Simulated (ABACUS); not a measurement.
Run report: Ti, single-point calculation at one volume of an equation of state

System: Ti (Im-3m, 1 atom in the cell).
Method: Kohn-Sham DFT of a periodic cell, LDA, GBRV ultrasoft 1.5 LDA, no spin polarisation (ABACUS 3.10.1).

The structure derives from an entry of the Crystallography Open Database. It belongs to a series of runs on one base structure; here: volume scaled by 1.06.

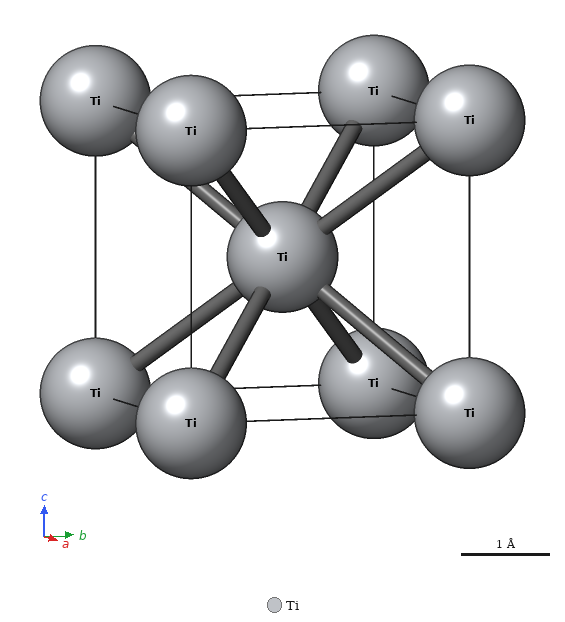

*The structure as given in the input (ball-and-stick view of the cell 2 times as large as that of the calculation, set on its symmetry axes, seen slightly off an axis).*

Near neighbours in the crystal (not all of them lie inside the picture): Ti has 8 Ti at 2.90 Å.

### Results in brief

- outcome: converged
- space group (tolerance 0.01 Å): Im-3m (229)
- electrons treated: 12
- free energy: −1622.1019 eV
- Fermi energy: 11.721 eV
- gap on the k-point mesh: none (metallic)
- pressure: −14.90 GPa
- largest force (length of the vector): under 0.001 eV/Å
- hardware: 4 threads of AMD EPYC (Zen 4), 16 GiB of memory available, shared host
- wall time: 2.9 s (CPU time 11 s)
- peak memory: 0.36 GiB

The cell is under a tension of 14.9 GPa at this level, so it is not at its equilibrium volume.

### Input
```
INPUT_PARAMETERS
suffix              Ti
calculation         scf
basis_type          pw
pseudo_dir          ./
symmetry            1
dft_functional      pz
ecutwfc             40
pseudo_rcut         10
nspin               1
nbands              10
ks_solver           dav
smearing_method     fd
smearing_sigma      0.00367493
scf_thr             1e-08
scf_nmax            100
mixing_type         broyden
mixing_beta         0.7
cal_force           1
cal_stress          1
ecutrho             320
kpar                4
```

### File STRU
```
ATOMIC_SPECIES
Ti 47.8670 ti_lda_v1.4.uspp.F.UPF

LATTICE_CONSTANT
1.8897261246

LATTICE_VECTORS
-1.6731846416 1.6731846416 1.6731846416
1.6731846416 -1.6731846416 1.6731846416
1.6731846416 1.6731846416 -1.6731846416

ATOMIC_POSITIONS
Cartesian

Ti
0.0
1
0.0000000000 0.0000000000 0.0000000000 1 1 1
```

### File KPT
```
K_POINTS
0
Gamma
9 9 9 0 0 0
```

Command:
```bash
OMP_NUM_THREADS=1 mpirun -np 4 abacus > log
```

### What the program printed
```
ABACUS v3.10.1

               Atomic-orbital Based Ab-initio Computation at UStc

 ------------------------------------------------------------------------------------

 READING GENERAL INFORMATION
                           global_out_dir = OUT.Ti/
                           global_in_card = INPUT
                               pseudo_dir = ./
                              orbital_dir =
                                    DSIZE = 4
                                    GSIZE = 1

 READING UNITCELL INFORMATION
                                    ntype = 1
                  lattice constant (Bohr) = 1.88973
              lattice constant (Angstrom) = 1

 READING ATOM TYPE 1
                               atom label = Ti
                      L=0, number of zeta = 1
                      L=1, number of zeta = 1
                      L=2, number of zeta = 1
             number of atom for this type = 1

                        TOTAL ATOM NUMBER = 1
CARTESIAN COORDINATES ( UNIT =       1.889726124600 Bohr ).
    atom                   x                   y                   z     mag                  vx                  vy                  vz
tauc_Ti1            0.0000000000        0.0000000000        0.0000000000  0.0000        0.0000000000        0.0000000000        0.0000000000

                          Volume (Bohr^3) = 126.441
                             Volume (A^3) = 18.7366

 Lattice vectors: (Cartesian coordinate: in unit of a_0)
             -1.67318            +1.67318            +1.67318
             +1.67318            -1.67318            +1.67318
             +1.67318            +1.67318            -1.67318
 Reciprocal vectors: (Cartesian coordinate: in unit of 2 pi/a_0)
                   +0           +0.298831           +0.298831
            +0.298831                  +0           +0.298831
            +0.298831           +0.298831                  +0
 The esolver type has been set to : ksdft_pw

                PAO radial cut off (Bohr) = 10

 Read in pseudopotential file is ti_lda_v1.4.uspp.F.UPF
                     pseudopotential type = US
          exchange-correlation functional = PZ
                 nonlocal core correction = 1
                        valence electrons = 12
                                     lmax = 2
                           number of zeta = 4
                     number of projectors = 6
                           L of projector = 0
                           L of projector = 0
                           L of projector = 1
                           L of projector = 1
                           L of projector = 2
                           L of projector = 2
     initial pseudo atomic orbital number = 10

 SETUP THE ELECTRONS NUMBER
            electron number of element Ti = 12
      total electron number of element Ti = 12
            AUTOSET number of electrons:  = 12
                           occupied bands = 6
                                   NBANDS = 10
                                   NLOCAL = 9

%%%%%%%%%%%%%%%%%%%%%%%%%%%%%%%%%%%%%%%%%%%%%%%%%%%%%%%%%%%%%%%%%%%%%%%%%%%%%%%%%%%%%%%%%%%%%%%%%%%%%%%%%%
 Warning: the number of valence electrons in pseudopotential > 4 for Ti: [Ar] 3d2 4s2
 Pseudopotentials with additional electrons can yield (more) accurate outcomes, but may be less efficient.
 If you're confident that your chosen pseudopotential is appropriate, you can safely ignore this warning.
%%%%%%%%%%%%%%%%%%%%%%%%%%%%%%%%%%%%%%%%%%%%%%%%%%%%%%%%%%%%%%%%%%%%%%%%%%%%%%%%%%%%%%%%%%%%%%%%%%%%%%%%%%

 SETUP THE PLANE WAVE BASIS
 energy cutoff for charge/potential (unit:Ry) = 160
            fft grid for charge/potential = [ 24, 24, 24 ]
                        fft grid division = [ 1, 1, 1 ]
        big fft grid for charge/potential = [ 32, 32, 32 ]
                                     nbxx = 32768
                                     nrxx = 13824

 SETUP PLANE WAVES FOR CHARGE/POTENTIAL
                    number of plane waves = 4321
                         number of sticks = 363

 PARALLEL PW FOR CHARGE/POTENTIAL
     PROC   COLUMNS(POT)             PW
        1            363           4321
 --------------- sum -------------------
        1            363           4321
                            number of |g| = 76
                                  max |g| = 14.4666
                                  min |g| = 0

 energy cutoff for dense charge/potential (unit:Ry) = 320
      fft grid for dense charge/potential = [ 32, 32, 32 ]
                                     nrxx = 32768

 SETUP PLANE WAVES FOR dense CHARGE/POTENTIAL
                    number of plane waves = 12215
                         number of sticks = 723

 PARALLEL PW FOR dense CHARGE/POTENTIAL
     PROC   COLUMNS(POT)             PW
        1            723          12215
 --------------- sum -------------------
        1            723          12215
                            number of |g| = 151
                                  max |g| = 28.9333
                                  min |g| = 0

----------- Double Check Mixing Parameters Begin ------------
mixing_type: broyden
mixing_beta: 0.7
mixing_gg0: 1
mixing_gg0_min: 0.1
mixing_ndim: 8
----------- Double Check Mixing Parameters End ------------

 LATTICE VECTORS: (CARTESIAN COORDINATE: IN UNIT OF A0)
             -1.67318            +1.67318            +1.67318
             +1.67318            -1.67318            +1.67318
             +1.67318            +1.67318            -1.67318
                       right hand lattice = 1
                                   NORM_A = 2.89804
                                   NORM_B = 2.89804
                                   NORM_C = 2.89804
                           ALPHA (DEGREE) = 109.471
                           BETA  (DEGREE) = 109.471
                           GAMMA (DEGREE) = 109.471

 The lattice vectors have been changed (STRU_SIMPLE.cif)

(for optimal symmetric configuration:)
                             BRAVAIS TYPE = 2
                     BRAVAIS LATTICE NAME = 02. Cubic I (body-centered)
                                    ibrav = 2
                                    IBRAV = 2
                                  BRAVAIS = BODY CENTERED CUBIC
                       LATTICE CONSTANT A = 3.34637
Original cell was already a primitive cell.
                        ROTATION MATRICES = 48
              PURE POINT GROUP OPERATIONS = 48
                   SPACE GROUP OPERATIONS = 48
                              POINT GROUP = O_h
               POINT GROUP IN SPACE GROUP = O_h

 SETUP K-POINTS
                                    nspin = 1
                   Input type of k points = Monkhorst-Pack(Gamma)
                                   nkstot = 729
                       right hand lattice = 1
(for reciprocal lattice: )
                             BRAVAIS TYPE = 3
                     BRAVAIS LATTICE NAME = 03. Cubic F (face-centered)
                                    ibrav = 3
                       right hand lattice = 1
(for k-lattice: )
                             BRAVAIS TYPE = 3
                     BRAVAIS LATTICE NAME = 03. Cubic F (face-centered)
                                    ibrav = 3
                       right hand lattice = 1
                        ROTATION MATRICES = 48
                               nkstot_ibz = 35
K-POINTS REDUCTION ACCORDING TO SYMMETRY
     IBZ    DIRECT_X    DIRECT_Y    DIRECT_Z  WEIGHT  ibz2bz
       1  0.00000000  0.00000000  0.00000000  0.0014       0
       2 -0.11111111  0.11111111  0.00000000  0.0165       1
       3 -0.22222222  0.22222222  0.00000000  0.0165       2
       4 -0.33333333  0.33333333  0.00000000  0.0165       3
       5 -0.44444444  0.44444444  0.00000000  0.0165       4
       6 -0.22222222  0.11111111  0.11111111  0.0329      10
       7 -0.11111111 -0.22222222  0.33333333  0.0658      11
       8 -0.44444444  0.33333333  0.11111111  0.0658      12
       9  0.44444444  0.44444444  0.11111111  0.0329      13
      10 -0.22222222 -0.22222222  0.44444444  0.0329      20
      11  0.44444444  0.33333333  0.22222222  0.0658      21
      12  0.33333333  0.33333333  0.33333333  0.0110      30
      13 -0.11111111 -0.11111111  0.33333333  0.0110      91
      14 -0.11111111 -0.22222222  0.44444444  0.0329      92
      15  0.44444444  0.33333333  0.11111111  0.0329      93
      16 -0.11111111  0.11111111  0.11111111  0.0082      98
      17  0.44444444  0.22222222  0.22222222  0.0329     101
      18  0.33333333  0.33333333  0.22222222  0.0329     102
      19 -0.22222222  0.22222222  0.11111111  0.0329     106
      20 -0.33333333  0.33333333  0.11111111  0.0329     114
      21 -0.33333333  0.22222222  0.22222222  0.0329     115
      22 -0.44444444  0.44444444  0.11111111  0.0329     122
      23 -0.44444444  0.33333333  0.22222222  0.0658     123
      24  0.44444444  0.44444444  0.22222222  0.0329     131
      25  0.44444444  0.33333333  0.33333333  0.0329     132
      26  0.22222222  0.22222222  0.33333333  0.0110     182
      27 -0.22222222  0.22222222  0.22222222  0.0082     187
      28 -0.33333333  0.33333333  0.22222222  0.0329     195
      29 -0.44444444  0.44444444  0.22222222  0.0329     203
      30 -0.44444444  0.33333333  0.33333333  0.0329     204
[... 5 further k points ...]

                               nkstot now = 35
[... K-POINTS DIRECT COORDINATES: 35 rows ...]

           k-point number in this process = 9
       minimum distributed K point number = 8
[... stars of the k points ...]

[... K-POINTS CARTESIAN COORDINATES: 9 rows ...]

[... K-POINTS DIRECT COORDINATES: 9 rows ...]

 SETUP PLANE WAVES FOR WAVE FUNCTIONS
     energy cutoff for wavefunc (unit:Ry) = 40
              fft grid for wave functions = [ 24, 24, 24 ]
                    number of plane waves = 935
                         number of sticks = 129

 PARALLEL PW FOR WAVE FUNCTIONS
     PROC   COLUMNS(POT)             PW
        1            129            935
 --------------- sum -------------------
        1            129            935

 SETUP NONLOCAL PSEUDOPOTENTIALS IN PLANE WAVE BASIS
 Ti non-local projectors:
 projector 1 L=0
 projector 2 L=0
 projector 3 L=1
 projector 4 L=1
 projector 5 L=2
 projector 6 L=2
      TOTAL NUMBER OF NONLOCAL PROJECTORS = 18

 Init Non-Local PseudoPotential table :
 Init Non-Local-Pseudopotential done.

                                     npwx = 555

 Make real space PAO into reciprocal space.
       max mesh points in Pseudopotential = 673
     dq(describe PAO in reciprocal space) = 0.01
                                    max q = 763

 number of pseudo atomic orbitals for Ti is 4
WARNING: norm of atomic wavefunction # 3 of atomic type Ti is 0.999991, renormalized

 -------------------------------------------
 SELF-CONSISTENT
 -------------------------------------------
                                 init_chg = atomic

 PW ALGORITHM --------------- ION=   1  ELEC=   1--------------------------------

 Density error is 0.744002578393
                          Error Threshold = 0.01
----------------------------------------------------------
     Energy           Rydberg                 eV
----------------------------------------------------------
 E_KohnSham     -118.9392182953      -1618.2510844815
 E_Harris       -126.4961924482      -1721.0689926003
 E_Fermi        0.9929958473         13.5104016137
----------------------------------------------------------

 PW ALGORITHM --------------- ION=   1  ELEC=   2--------------------------------

 Density error is 0.33148511891
                          Error Threshold = 0.00620002148661
----------------------------------------------------------
     Energy           Rydberg                 eV
----------------------------------------------------------
 E_KohnSham     -119.1427832366      -1621.0207275973
 E_Harris       -114.6488749802      -1559.8779690203
 E_Fermi        0.7545772638         10.2665503695
----------------------------------------------------------

 PW ALGORITHM --------------- ION=   1  ELEC=   3--------------------------------

 Density error is 0.00350054412191
                          Error Threshold = 0.00276237599092
----------------------------------------------------------
     Energy           Rydberg                 eV
----------------------------------------------------------
 E_KohnSham     -119.2211730594      -1622.0872758515
 E_Harris       -119.7033202068      -1628.6472243306
 E_Fermi        0.8713356031         11.8551290727
----------------------------------------------------------

 PW ALGORITHM --------------- ION=   1  ELEC=   4--------------------------------

 Density error is 0.000126268649966
                          Error Threshold = 2.91712010159e-05
----------------------------------------------------------
     Energy           Rydberg                 eV
----------------------------------------------------------
 E_KohnSham     -119.2222228072      -1622.1015584034
 E_Harris       -119.1316303013      -1620.8689841276
 E_Fermi        0.8594422661         11.6933119204
----------------------------------------------------------

 PW ALGORITHM --------------- ION=   1  ELEC=   5--------------------------------

 Density error is 9.74900207018e-08
                          Error Threshold = 1.05223874972e-06
----------------------------------------------------------
     Energy           Rydberg                 eV
----------------------------------------------------------
 E_KohnSham     -119.2222488043      -1622.1019121124
 E_Harris       -119.2244468196      -1622.1318176442
 E_Fermi        0.8615583162         11.7221022602
----------------------------------------------------------

 PW ALGORITHM --------------- ION=   1  ELEC=   6--------------------------------

 Density error is 4.80144131341e-08
                          Error Threshold = 8.12416839181e-10
----------------------------------------------------------
     Energy           Rydberg                 eV
----------------------------------------------------------
 E_KohnSham     -119.2222489182      -1622.1019136612
 E_Harris       -119.2239878258      -1622.1255727131
 E_Fermi        0.8615319519         11.7217435544
----------------------------------------------------------

 PW ALGORITHM --------------- ION=   1  ELEC=   7--------------------------------

 Density error is 7.76519710445e-09
                          Error Threshold = 4.00120109451e-10
----------------------------------------------------------
     Energy           Rydberg                 eV
----------------------------------------------------------
 E_KohnSham     -119.2222489304      -1622.1019138282
 E_KS(sigma->0) -119.2213558946      -1622.0897634523
 E_Harris       -119.2215538064      -1622.0924561811
 E_band         -12.6350814842       -171.9091028793
 E_one_elec     -43.8489346004       -596.5953617949
 E_Hartree      25.2885644163        344.0685703016
 E_xc           -17.7896468002       -242.0405618898
 E_Ewald        -82.8704458745       -1127.5102596932
 E_entropy(-TS) -0.0017860717        -0.0243007518
 E_descf        0.0000000000         0.0000000000
 E_exx          0.0000000000         0.0000000000
 E_Fermi        0.8614809797         11.7210500429
----------------------------------------------------------

 charge density convergence is achieved
 final etot is -1622.1019138 eV
 EFERMI = 11.721050043 eV

 STATE ENERGY(eV) AND OCCUPATIONS    NSPIN == 1
 1/9 kpoint (Cartesian) = 0.0000 0.0000 0.0000 (555 pws)
       1       -44.3504     0.00274348
       2       -20.5879     0.00274348
       3       -20.5879     0.00274348
       4       -20.5879     0.00274348
       5        5.98234     0.00274348
       6        12.5908    7.65246e-11
       7        12.5908    7.65246e-11
       8        12.5908    7.65246e-11
       9        14.2119    6.35190e-25
      10        14.2119    6.35190e-25

 2/9 kpoint (Cartesian) = 0.033203 -0.033203 0.0000 (551 pws)
       1       -44.3386      0.0329218
       2       -20.6538      0.0329218
       3       -20.6086      0.0329218
       4       -20.5882      0.0329218
       5        6.37245      0.0329218
       6        12.4252    2.51860e-08
       7        12.5318    2.99019e-09
       8        12.8679    3.59484e-12
       9        14.0443    2.17695e-22
      10        14.2241    5.97457e-24

 3/9 kpoint (Cartesian) = 0.066407 -0.066407 0.0000 (547 pws)
       1       -44.3085      0.0329218
       2       -20.8178      0.0329218
       3       -20.6607      0.0329218
       4       -20.5889      0.0329218
       5        7.43294      0.0329218
       6        12.0325    6.47635e-05
       7        12.2244    1.39804e-06
       8        13.6331    8.12546e-19
       9        13.9241    2.40951e-21
      10        14.2788    2.00187e-24

 4/9 kpoint (Cartesian) = 0.099610 -0.099610 0.0000 (549 pws)
       1       -44.2741      0.0329218
       2       -21.0000      0.0329218
       3       -20.7193      0.0329218
       4       -20.5898      0.0329218
       5        8.71975      0.0329218
       6        11.6246      0.0287440
       7        11.9979    0.000129149
       8        14.0714    1.26628e-22
       9        14.3865    2.32239e-25
      10        14.6572    1.03298e-27

 5/9 kpoint (Cartesian) = 0.13281 -0.13281 0.0000 (537 pws)
       1       -44.2515      0.0329218
       2       -21.1166      0.0329218
       3       -20.7573      0.0329218
       4       -20.5904      0.0329218
       5        9.37039      0.0329218
       6        11.3768      0.0328882
       7        12.5369    2.69580e-09
       8        14.1817    1.39621e-23
       9        14.4871    3.10549e-26
      10        15.4663    9.69517e-35

 6/9 kpoint (Cartesian) = 0.066407 -0.033203 -0.033203 (542 pws)
       1       -44.3176      0.0658436
       2       -20.7663      0.0658436
       3       -20.6323      0.0658436
       4       -20.6038      0.0658436
       5        7.10431      0.0658436
       6        12.2063    4.01234e-06
       7        12.2512    1.63504e-06
       8        13.4334    8.81032e-17
       9        13.8413    2.52561e-20
      10        14.3131    2.01621e-24

[... levels at 3 further k points ...]

------------------------------------------------------------------------------------------
 TOTAL-FORCE (eV/Angstrom)
------------------------------------------------------------------------------------------
                       Ti1         0.0000000000         0.0000000000         0.0000000000
------------------------------------------------------------------------------------------

----------------------------------------------------------------
 TOTAL-STRESS (KBAR)
----------------------------------------------------------------
      -149.0493945964         0.0000000000         0.0000000000
        -0.0000000000      -149.0493945964         0.0000000000
         0.0000000000         0.0000000000      -149.0493945964
----------------------------------------------------------------
 TOTAL-PRESSURE: -149.049395 KBAR

 --------------------------------------------
 !FINAL_ETOT_IS -1622.1019138281742471 eV
 --------------------------------------------
```
